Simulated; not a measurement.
# H_S in MgSc2S4 (Fd-3m), charge +2

Aim: the structure, spin and electronic states of H_S in MgSc2S4 (Fd-3m) with charge +2. The model is a cell of 56 host atoms with 1 S taken out and 1 H put in.

Calculated with an electronic-structure code; plane-wave PAW DFT, PBEsol; relaxation and single points of a defect supercell at fixed charge in a uniform background.

## 1. The starting structure

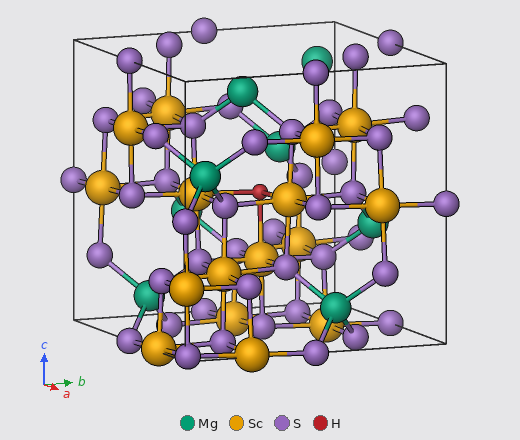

The starting structure, seen slightly off an axis (magnesium teal, scandium orange, sulfur purple, hydrogen red). Bonds to atoms that aren't drawn are left out. Some periodic images of atoms are drawn too.

The cell holds 56 atoms: 8 Mg, 16 Sc, 31 S and 1 H. Cell: a = 10.581 Å, b = 10.581 Å, c = 10.581 Å, α = 90.0°, β = 90.0°, γ = 90.0°. It derives from MgSc2S4 (space group Fd-3m). Nearest the centre at fractional (0.383, 0.617, 0.617): H26 at 0.00 Å, Mg6 at 2.44 Å, Sc12 at 2.56 Å, Sc13 at 2.56 Å, Sc18 at 2.56 Å, S55 at 3.50 Å, S41 at 3.50 Å, S40 at 3.50 Å. The cell carries charge +2.

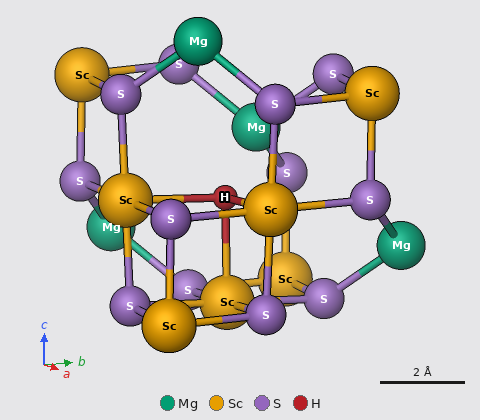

The atoms within 5 Å of the centre.

The host's dielectric constants go in as inputs: 6.61 for the electrons alone, 15.67 with the ions, from a response run on this crystal (DFPT, PBEsol) at that run's own cell.

The cell's shortest repeat is 10.6 Å.

The total moment is held at 1 μB.

## 2. Relaxing the atoms, PBEsol

Each atom starts 0.05 Å or so off its site in a random direction: a symmetric start keeps its symmetry, and would miss off-centre moves and Jahn–Teller distortions. Forces are taken at one point at (¼, ¼, ¼). The cell holds 2 electrons fewer than the neutral one, with a uniform background that keeps it neutral on the whole. The electron count is odd, so at least one spin is unpaired; this run locks the moment at 1 μB.

File qp2_M1.relax/input.yaml:

```yaml
crystal:
  lattice:
    - [10.58071308, 0.0, 0.0]
    - [0.0, 10.58071308, 0.0]
    - [0.0, 0.0, 10.58071308]
  atoms:
    - { symbol: Mg, position: [0.0, 0.0, 0.0] }
    - { symbol: Mg, position: [0.0, 0.5, 0.5] }
    - { symbol: Mg, position: [0.5, 0.0, 0.5] }
    - { symbol: Mg, position: [0.5, 0.5, 0.0] }
    - { symbol: Mg, position: [0.25, 0.25, 0.25] }
    - { symbol: Mg, position: [0.25, 0.75, 0.75] }
    - { symbol: Mg, position: [0.75, 0.25, 0.75] }
    - { symbol: Mg, position: [0.75, 0.75, 0.25] }
    - { symbol: Sc, position: [0.125, 0.125, 0.625] }
    - { symbol: Sc, position: [0.125, 0.625, 0.125] }
    - { symbol: Sc, position: [0.625, 0.125, 0.125] }
    - { symbol: Sc, position: [0.625, 0.625, 0.625] }
    - { symbol: Sc, position: [0.375, 0.375, 0.625] }
    - { symbol: Sc, position: [0.375, 0.875, 0.125] }
    - { symbol: Sc, position: [0.875, 0.375, 0.125] }
    - { symbol: Sc, position: [0.875, 0.875, 0.625] }
    - { symbol: Sc, position: [0.375, 0.125, 0.875] }
    - { symbol: Sc, position: [0.375, 0.625, 0.375] }
    - { symbol: Sc, position: [0.875, 0.125, 0.375] }
    - { symbol: Sc, position: [0.875, 0.625, 0.875] }
    - { symbol: Sc, position: [0.125, 0.375, 0.875] }
    - { symbol: Sc, position: [0.125, 0.875, 0.375] }
    - { symbol: Sc, position: [0.625, 0.375, 0.375] }
    - { symbol: Sc, position: [0.625, 0.875, 0.875] }
    - { symbol: S, position: [0.38308278, 0.11691722, 0.11691722] }
    - { symbol: S, position: [0.38308278, 0.61691722, 0.61691722] }
    - { symbol: S, position: [0.88308278, 0.11691722, 0.61691722] }
    - { symbol: S, position: [0.88308278, 0.61691722, 0.11691722] }
    - { symbol: S, position: [0.36691722, 0.36691722, 0.86691722] }
    - { symbol: S, position: [0.36691722, 0.86691722, 0.36691722] }
    - { symbol: S, position: [0.86691722, 0.36691722, 0.36691722] }
    - { symbol: S, position: [0.86691722, 0.86691722, 0.86691722] }
    - { symbol: S, position: [0.36691722, 0.13308278, 0.63308278] }
    - { symbol: S, position: [0.36691722, 0.63308278, 0.13308278] }
    - { symbol: S, position: [0.86691722, 0.13308278, 0.13308278] }
    - { symbol: S, position: [0.86691722, 0.63308278, 0.63308278] }
    - { symbol: S, position: [0.11691722, 0.11691722, 0.38308278] }
    - { symbol: S, position: [0.11691722, 0.61691722, 0.88308278] }
    - { symbol: S, position: [0.61691722, 0.11691722, 0.88308278] }
    - { symbol: S, position: [0.61691722, 0.61691722, 0.38308278] }
    - { symbol: S, position: [0.38308278, 0.38308278, 0.38308278] }
    - { symbol: S, position: [0.38308278, 0.88308278, 0.88308278] }
    - { symbol: S, position: [0.88308278, 0.38308278, 0.88308278] }
    - { symbol: S, position: [0.88308278, 0.88308278, 0.38308278] }
    - { symbol: S, position: [0.13308278, 0.36691722, 0.63308278] }
    - { symbol: S, position: [0.13308278, 0.86691722, 0.13308278] }
    - { symbol: S, position: [0.63308278, 0.36691722, 0.13308278] }
    - { symbol: S, position: [0.63308278, 0.86691722, 0.63308278] }
    - { symbol: S, position: [0.13308278, 0.13308278, 0.86691722] }
    - { symbol: S, position: [0.13308278, 0.63308278, 0.36691722] }
    - { symbol: S, position: [0.63308278, 0.13308278, 0.36691722] }
    - { symbol: S, position: [0.63308278, 0.63308278, 0.86691722] }
    - { symbol: S, position: [0.11691722, 0.38308278, 0.11691722] }
    - { symbol: S, position: [0.11691722, 0.88308278, 0.61691722] }
    - { symbol: S, position: [0.61691722, 0.38308278, 0.61691722] }
    - { symbol: S, position: [0.61691722, 0.88308278, 0.11691722] }
  supercell: [1, 1, 1]
  defects: [{ substitution: { at: 25, symbol: H } }]
total_charge: 2
basis:
  ecutwfc: 420
  xc_grid: 2
hamiltonian:
  xc: pbesol
kpoints:
  mp_grid: { grid: [1, 1, 1], shift: [0.25, 0.25, 0.25] }
magnetization:
  spin_polarized: true
  initial_magnetization: 1
  spin_locking: { lock_magnetization: hard }
scf:
  occupations: { method: fixed }
  max_iter: 60
output:
  forces: true
  charged_corrections: { epsilon: 6.61, static_epsilon: 15.67 }
relax:
  f_tol: 0.02
  max_steps: 80
  random_displacement: { amplitude: 0.05, seed: 3633 }
checkpoint:
  write: "../qp2_M1.relax.run"
  compress: false
  write_wavefunctions: true
  write_every: 100000
```

Started as:

```console
> dft run input.yaml --threads 4 --pin off --max-ram 7536MiB --backend cpu --events-out ev --progress --plain --runs-dir out
```

Numbers of over 12 decimals in the logs are rounded to 6 here.

The program printed:

```text
[... repeated set-up lines and file paths are left out, and long positions are rounded to six places ...]
Engine: dft, aarch64-unknown-linux-gnu
Pseudopotentials: kind: paw
Pseudopotential: Mg, paw, valence charge 10, recommended cutoff 420 eV (normal), Mg.paw
Pseudopotential: Sc, paw, valence charge 11, recommended cutoff 420 eV (normal), Sc.paw
Pseudopotential: S, paw, valence charge 6, recommended cutoff 420 eV (normal), S.paw
Pseudopotential: H, paw, valence charge 1, recommended cutoff 420 eV (normal), H.paw
Functional definition: PBEsol
  exchange = pbesol_x
  correlation = pbesol_c
Crystal: 56 atoms, lattice volume = 1184.527 Å³
Basis set: ecut = 420 eV, 23031 PW (Γ), exchange–correlation on 144×144×144 points (8 copies of the dense FFT grid, shifted against one another)
Bands: 277, of which v1, the nominal top of the filled ones, is band 221 counted from 1 (220 counted from 0)
Symmetry: 1 space group operations
k-points: 1
Non-local potential: Mg, projectors of the file, l = 0: 3, l = 1: 2, l = 2: 1
Non-local potential: Sc, projectors of the file, l = 0: 3, l = 1: 2, l = 2: 3, l = 3: 1
Non-local potential: S, projectors of the file, l = 0: 2, l = 1: 2, l = 2: 2
Non-local potential: H, projectors of the file, l = 0: 2, l = 1: 1
PAW form: soft (Blöchl's): semilocal exchange-correlation on the pseudo side does not see the compensation charge
PAW frozen core: Mg, regenerated for the run's functional, and the local potential with it (the file was generated under x = pbe(κ = 0.804, μ = 0.219515), c = pbe(β = 0.066725))
PAW frozen core: Sc, regenerated for the run's functional, and the local potential with it (the file was generated under x = pbe(κ = 0.804, μ = 0.219515), c = pbe(β = 0.066725))
PAW frozen core: S, regenerated for the run's functional, and the local potential with it (the file was generated under x = pbe(κ = 0.804, μ = 0.219515), c = pbe(β = 0.066725))
PAW one-centre angular grid: Mg, 110 points (default); XC on 64 Gauss nodes
PAW one-centre angular grid: Sc, 590 points (default); XC on 64 Gauss nodes
PAW one-centre angular grid: S, 110 points (default); XC on 64 Gauss nodes
PAW one-centre angular grid: H, 110 points (default); XC on 64 Gauss nodes
Initial density: superposition of atomic densities (chi_scale 0.1, normalization cell, long waves kept (reshape's long-wave potential 0.14 eV rms))
Starting moments: Σ|m| = 1 μB on 56 of 56 sites
Initial wavefunctions: pseudopotential atomic-orbital guess
Functional: x = pbesol(κ = 0.804, μ = 0.123457), c = pbesol(β = 0.046)
SCF iter   1: F=—  HF=-76647.074223 eV  |F-HF|=—  |Δ(HF+E_count)|=         —  Δρ=2.24e-2 (↑2.14e-2 ↓2.24e-2)  dr2=4.97e1  dr2_m=1.49e-2  M=1.000 μB ∫|m|=1.010 μB  β_m=0.30  ethr=3.10e-3  ⟨swp⟩=3.0  Hψ=1678  notcnv=0  defer=98
preconditioner: auto → Resta (q_TF=auto, 2.314 Å⁻¹)  ε∞=7.2  [insulator: Δε(μ)=0.033 eV  Ē_g=6.824 eV  n_scr=250 (ndim 8)  ℏωp=17.0 eV  f_vac=0.000  ε∞_Penn≈7.2]
spin=Collinear: Resta preconditioning applied to the charge; magnetization (m = ρ↑ − ρ↓) channel mixes plain (no charge-response kernel on spin).
SCF iter   2: F=—  HF=-76640.598998 eV  |F-HF|=—  |Δ(HF+E_count)|=    6.48e0  Δρ=1.39e-2 (↑1.34e-2 ↓1.39e-2)  dr2=1.76e1  dr2_m=8.39e-3  M=1.000 μB ∫|m|=1.023 μB  β_m=0.49  ethr=3.10e-3  ⟨swp⟩=3.0  Hψ=787  notcnv=0  defer=105
SCF iter   3: F=—  HF=-76637.263638 eV  |F-HF|=—  |Δ(HF+E_count)|=    3.34e0  Δρ=4.96e-3 (↑4.89e-3 ↓4.96e-3)  dr2=2.18e0  dr2_m=1.00e-3  M=1.000 μB ∫|m|=1.068 μB  β_m=0.59  ethr=3.10e-3  ⟨swp⟩=2.0  Hψ=654  notcnv=0  defer=102
SCF iter   4: F=—  HF=-76637.007523 eV  |F-HF|=—  |Δ(HF+E_count)|=   2.56e-1  Δρ=1.55e-3 (↑1.55e-3 ↓1.55e-3)  dr2=1.61e-1  dr2_m=2.62e-5  M=1.000 μB ∫|m|=1.105 μB  β_m=0.80  ethr=4.94e-4  ⟨swp⟩=3.0  Hψ=652  notcnv=0  defer=109
SCF iter   5: F=—  HF=-76637.054686 eV  |F-HF|=—  |Δ(HF+E_count)|=   4.72e-2  Δρ=5.39e-4 (↑5.34e-4 ↓5.39e-4)  dr2=2.32e-2  dr2_m=3.38e-6  M=1.000 μB ∫|m|=1.111 μB  β_m=0.80  ethr=3.65e-5  ⟨swp⟩=3.0  Hψ=650  notcnv=0  defer=109
SCF iter   6: F=—  HF=-76637.063027 eV  |F-HF|=—  |Δ(HF+E_count)|=   8.34e-3  Δρ=2.21e-4 (↑2.21e-4 ↓2.20e-4)  dr2=3.32e-3  dr2_m=9.03e-7  M=1.000 μB ∫|m|=1.112 μB  β_m=0.90  ethr=5.26e-6  ⟨swp⟩=2.0  Hψ=1017  notcnv=0  defer=109
SCF iter   7: F=—  HF=-76637.067919 eV  |F-HF|=—  |Δ(HF+E_count)|=   4.89e-3  Δρ=5.35e-5 (↑5.35e-5 ↓5.30e-5)  dr2=1.91e-4  dr2_m=9.01e-8  M=1.000 μB ∫|m|=1.110 μB  β_m=0.95  ethr=7.54e-7  ⟨swp⟩=2.0  Hψ=799  notcnv=0  defer=109
SCF iter   8: F=—  HF=-76637.068164 eV  |F-HF|=—  |Δ(HF+E_count)|=   2.45e-4  Δρ=2.13e-5 (↑2.08e-5 ↓2.13e-5)  dr2=3.13e-5  dr2_m=2.24e-8  M=1.000 μB ∫|m|=1.110 μB  β_m=0.90  ethr=4.32e-8  ⟨swp⟩=2.0  Hψ=849  notcnv=0  defer=109
SCF iter   9: F=-76637.068175 eV  HF=-76637.068176 eV  |F-HF|=5.84e-7  |Δ(HF+E_count)|=   1.15e-5  Δρ=7.12e-6 (↑7.03e-6 ↓7.12e-6)  dr2=3.41e-6  dr2_m=2.50e-9  M=1.000 μB ∫|m|=1.110 μB  ethr=2.27e-9  ⟨swp⟩=4.0  Hψ=1593  notcnv=0
SCF 1 converged in 9 iterations: F = -76637.068175 eV  dr2 = 3.41e-6
  greatest PAW one-centre occupation: 1.000 electrons in one spin orbital (limit 2), on the Mg atom at site 4 (counted from 0), in its partial waves of l = 0
relax step   1: F+E_penalty+E_count = -76637.06817508 eV  Δ(F+E_penalty+E_count) = +0.000e0 eV  max|allowed force component| = 5.938e-1 eV/Å  Δτ_max = 0.0000 Å  (9 SCF iters, dr2 threshold 1.00e-5 eV, accepted)
[... the SCF cycles and remarks between the steps are left out from here to the last step ...]
relax step   2: F+E_penalty+E_count = -76637.59615811 eV  Δ(F+E_penalty+E_count) = -5.280e-1 eV  max|allowed force component| = 2.850e-1 eV/Å  Δτ_max = 0.1946 Å  (7 SCF iters, dr2 threshold 2.20e-5 eV, accepted)
relax step   3: F+E_penalty+E_count = -76637.66271684 eV  Δ(F+E_penalty+E_count) = -6.656e-2 eV  max|allowed force component| = 9.800e-2 eV/Å  Δτ_max = 0.0865 Å  (9 SCF iters, dr2 threshold 5.08e-6 eV, accepted)
relax step   4: F+E_penalty+E_count = -76637.67247795 eV  Δ(F+E_penalty+E_count) = -9.761e-3 eV  max|allowed force component| = 5.503e-2 eV/Å  Δτ_max = 0.0485 Å  (7 SCF iters, dr2 threshold 1.14e-6 eV, accepted)
relax step   5: F+E_penalty+E_count = -76637.67724629 eV  Δ(F+E_penalty+E_count) = -4.768e-3 eV  max|allowed force component| = 6.219e-2 eV/Å  Δτ_max = 0.0394 Å  (7 SCF iters, accepted)
relax step   6: F+E_penalty+E_count = -76637.67646099 eV  Δ(F+E_penalty+E_count) = +7.853e-4 eV  max|allowed force component| = 1.185e-1 eV/Å  Δτ_max = 0.1958 Å  (12 SCF iters, dr2 threshold 1.22e-6 eV, rejected (line search))
[...]
relax step  11: F+E_penalty+E_count = -76637.69115874 eV  Δ(F+E_penalty+E_count) = -3.109e-4 eV  max|allowed force component| = 8.381e-3 eV/Å  Δτ_max = 0.0121 Å  (10 SCF iters, accepted)
relax step  12: F+E_penalty+E_count = -76637.69146890 eV  Δ(F+E_penalty+E_count) = -3.102e-4 eV  max|allowed force component| = 2.227e-2 eV/Å  Δτ_max = 0.0211 Å  (10 SCF iters, accepted)
SCF iter   1: F=—  HF=-76637.691932 eV  |F-HF|=—  |Δ(HF+E_count)|=         —  Δρ=8.72e-4 (↑9.57e-5 ↓8.72e-4)  dr2=1.53e-2  dr2_m=2.04e-3  M=1.000 μB ∫|m|=1.096 μB  β_m=0.30  ethr=1.48e-5  ⟨swp⟩=4.0  Hψ=756  notcnv=0  defer=109
SCF iter   2: F=—  HF=-76637.691209 eV  |F-HF|=—  |Δ(HF+E_count)|=   7.23e-4  Δρ=1.57e-4 (↑7.90e-5 ↓1.57e-4)  dr2=4.56e-4  dr2_m=6.67e-5  M=1.000 μB ∫|m|=1.096 μB  β_m=0.32  ethr=3.48e-6  ⟨swp⟩=1.0  Hψ=590  notcnv=0  defer=105
SCF iter   3: F=—  HF=-76637.691180 eV  |F-HF|=—  |Δ(HF+E_count)|=   2.89e-5  Δρ=1.13e-4 (↑5.36e-5 ↓1.13e-4)  dr2=2.20e-4  dr2_m=3.98e-5  M=1.000 μB ∫|m|=1.096 μB  β_m=0.54  ethr=1.03e-7  ⟨swp⟩=2.0  Hψ=549  notcnv=0  defer=100
SCF iter   4: F=—  HF=-76637.691169 eV  |F-HF|=—  |Δ(HF+E_count)|=   1.08e-5  Δρ=3.32e-5 (↑1.53e-5 ↓3.32e-5)  dr2=2.26e-5  dr2_m=4.05e-6  M=1.000 μB ∫|m|=1.096 μB  β_m=0.61  ethr=4.98e-8  ⟨swp⟩=2.0  Hψ=671  notcnv=0  defer=100
SCF iter   5: F=—  HF=-76637.692077 eV  |F-HF|=—  |Δ(HF+E_count)|=   9.08e-4  Δρ=1.17e-5 (↑5.62e-6 ↓1.17e-5)  dr2=3.90e-6  dr2_m=4.66e-7  M=1.000 μB ∫|m|=1.096 μB  β_m=0.75  ethr=5.12e-9  ⟨swp⟩=2.0  Hψ=654  notcnv=0  defer=100
SCF iter   6: F=—  HF=-76637.692077 eV  |F-HF|=—  |Δ(HF+E_count)|=   4.06e-8  Δρ=5.02e-6 (↑1.75e-6 ↓5.02e-6)  dr2=3.75e-7  dr2_m=5.29e-8  M=1.000 μB ∫|m|=1.096 μB  β_m=0.81  ethr=8.84e-10  ⟨swp⟩=2.5  Hψ=750  notcnv=0  defer=100
SCF iter   7: F=—  HF=-76637.692077 eV  |F-HF|=—  |Δ(HF+E_count)|=   4.51e-8  Δρ=2.70e-6 (↑6.58e-7 ↓2.70e-6)  dr2=1.37e-7  dr2_m=1.86e-8  M=1.000 μB ∫|m|=1.096 μB  β_m=0.91  ethr=2.27e-11  ⟨swp⟩=3.0  Hψ=1420  notcnv=0
iter 8 did not close the SCF: its close was put off for a magnetic moment that had not settled (scf_convergence_deferred on its scf_iter line)
SCF iter   8: F=-76637.692077 eV  HF=-76637.692077 eV  |F-HF|=2.93e-8  |Δ(HF+E_count)|=   9.87e-9  Δρ=1.54e-6 (↑2.07e-7 ↓1.54e-6)  dr2=4.82e-8  dr2_m=6.43e-9  M=1.000 μB ∫|m|=1.096 μB  β_m=0.95  ethr=2.27e-11  ⟨swp⟩=3.0  Hψ=1219  notcnv=0
SCF iter   9: F=-76637.692077 eV  HF=-76637.692077 eV  |F-HF|=9.02e-10  |Δ(HF+E_count)|=  7.71e-10  Δρ=3.16e-7 (↑7.15e-8 ↓3.16e-7)  dr2=1.97e-9  dr2_m=2.90e-10  M=1.000 μB ∫|m|=1.096 μB  ethr=1.09e-11  ⟨swp⟩=2.0  Hψ=1163  notcnv=0
SCF 13 converged in 9 iterations: F = -76637.692077 eV  dr2 = 1.97e-9
relax step  13: F+E_penalty+E_count = -76637.69207686 eV  Δ(F+E_penalty+E_count) = -6.080e-4 eV  max|allowed force component| = 1.922e-2 eV/Å  Δτ_max = 0.0050 Å  (9 SCF iters, accepted)
NSCF: frozen V_eff on 1 k-points
the band table was solved once a step of the walk had ended and its energy, with any forces and stress, was formed, with the checks that follow a solve (2332 applications of the Hamiltonian). They found nothing against the state; [...]
SCF converged after 9 iterations
Stability checked in part: among states of this total moment the steps that led to this state did not find it unstable. No probe was made; neither looks for a lower state of another moment (fixed_total_moment; see scf.lower_state_search)
Magnetization: 1.0000 μB (221.0000 up, 220.0000 down)
Absolute magnetization: 1.0988 μB (∫|ρ↑−ρ↓|, with the PAW one-centre terms)
Spin contamination: 0.0004 ħ² per cell (⟨S²⟩ above its minimum at these occupations)
Per-site moments (μB) at R_I (Å): [(0.000204094, 1.005881), (0.000460994, 1.000520), (0.000753855, 1.000876), [... 53 left out ...]
Free energy (F): -76637.692077 eV
Harris-Foulkes:  -76637.692077 eV  (|F-HF|=9.02e-10)
Internal energy: -76637.692077 eV  (E = F + TS)
E sigma→0 (E₀):  -76637.692077 eV
Fermi energy:    5.601371 (↑ 5.578605, ↓ 5.601371) eV
--- Per-component energies (eV) ---
  E_band       = -5902.535313
  E_kinetic    = 8112.026163
  E_local      = -33567.064588  (includes V_loc(G=0)·N_el)
  E_nonlocal   = 2942.316790
  E_hartree    = 11951.241620
  E_xc         = -4886.680436
  E_vxc        = -5094.379673  (∫ρ·V_xc dr)
  E_paw        = -35255.682170  (= ΣΔE_a)
  E_vpaw       = -2197.916523  (= ΣTr[D̂ρ^β])
  E_aug_tail   = -0.000847  (compensation charges beyond the density's cutoff)
  E_ewald      = -25938.304335
  E_core_change = 4.455727  (= ΣΔE_core)
  E_smearing   = -0.000000  (= −TS)
  E_closure    = 0.000000  (closes the sum)
  E_deformation_potential = 26.663948  (in the stress; not in F)
  Σ components = -76637.692077   (vs F -76637.692077, Δ=0.00e0)
--- Forces (eV/Å), atoms counted from 1 ---
  atom   1  Mg    -0.00268010     0.00357669     0.00132173
  atom   2  Mg    -0.00358696     0.00345582     0.00362136
  [... 3 atoms left out ...]
  atom   6  Mg    -0.00273196     0.01151385     0.00975305
  [... 5 atoms left out ...]
  atom  12  Sc    -0.00977873     0.00273636     0.00061723
  atom  13  Sc     0.00345762    -0.00741003    -0.00085072
  [... 4 atoms left out ...]
  atom  18  Sc     0.00395958    -0.00041891     0.00085422
  [... 7 atoms left out ...]
  atom  26  H      0.01267242    -0.00979987    -0.01255825
  [... 13 atoms left out ...]
  atom  40  S     -0.00308048    -0.00382352     0.00557311
  atom  41  S      0.00621960     0.00943869     0.00511902
  [... 3 atoms left out ...]
  atom  45  S     -0.00304818    -0.00619187     0.00324009
  [... 4 atoms left out ...]
  atom  50  S     -0.00651722    -0.00598428    -0.00609511
  [... 4 atoms left out ...]
  atom  55  S     -0.00725817     0.01100050    -0.00678957
  [... 1 atom left out ...]
  max |Σ_I F_I| component: 1.79e-5 eV/Å
--- Charged-cell corrections in eV (Makov–Payne, q = +2.000 e, ε = 15.670) ---
  F (periodic)     = -76637.692077  (uncorrected; the corrections below are reported, never added to it)
  E_corr1          = +0.492836  (monopole, q²α_M/2εL)
  F Makov-Payne    = -76637.199241  (F + E_corr1; no measured alignment; for a localised charge, not one spread in a band: unchecked)
  no potential alignment in this run, which stands beside a crystal: run the host's input off dft write-host-input, and read the two finished runs by dft place-levels (neither reads a slab, a wire or a sheet, whose cell leaves a vacuum)
--- Band table (eV) ---
  k-point 0 ↑: bands = ["-69.0683", "-68.5976", "-68.5899", "-68.5869", [... 269 left out ...] "9.8862", "9.9233", "9.9379", "9.9514"]
  k-point 0 ↓: bands = ["-69.0679", "-68.5973", "-68.5899", "-68.5870", [... 269 left out ...] "9.8913", "9.9284", "9.9433", "9.9564"]
--- Relaxed structure (13 steps of the walk, 12 accepted, 0 SCFs on fresh bases) ---
  F+E_penalty+E_count = -76637.69207686 eV   max|allowed force component| = 1.922e-2 eV/Å
  atoms:
    - { symbol: Mg, position: [8.57330338210309e-5, 0.000331, 0.000476] }
    - { symbol: Mg, position: [-9.743059031010213e-5, 0.499093, 0.498655] }
    [... 3 atoms left out ...]
    - { symbol: Mg, position: [0.268414, 0.731190, 0.731242] }
    [... 5 atoms left out ...]
    - { symbol: Sc, position: [0.631870, 0.627691, 0.627143] }
    - { symbol: Sc, position: [0.372813, 0.365655, 0.627204] }
    [... 4 atoms left out ...]
    - { symbol: Sc, position: [0.372104, 0.627068, 0.367306] }
    [... 7 atoms left out ...]
    - { symbol: H, position: [0.383518, 0.618264, 0.616128] }
    [... 13 atoms left out ...]
    - { symbol: S, position: [0.611176, 0.620489, 0.388541] }
    - { symbol: S, position: [0.379535, 0.388187, 0.388728] }
    [... 3 atoms left out ...]
    - { symbol: S, position: [0.134332, 0.368461, 0.632733] }
    [... 4 atoms left out ...]
    - { symbol: S, position: [0.134104, 0.634098, 0.368077] }
    [... 4 atoms left out ...]
    - { symbol: S, position: [0.611617, 0.388572, 0.620154] }
    [... 1 atom left out ...]
```

Elapsed: 5.8 min, on 4 threads of Arm Neoverse V2, shared host; peak memory 3.4 GiB.

(Continued in part 2 of 2.)

[Logs are printed without paths, hosts, clocks, repeated set-up lines and the standing remarks that a program may print on its own settings, such as how far it seeks lower states.]

[Hosts, paths, dates, database ids (printed as entryN), source tags and the programs' standing remarks are cut or masked in the printed files.]

[A defect's name tells the site on which it was built; relaxed atoms can leave that site.]

[For some hosts the program warned that the k-mesh of the response run may be too coarse for force constants and the static dielectric constant; such warnings are not shown here.]
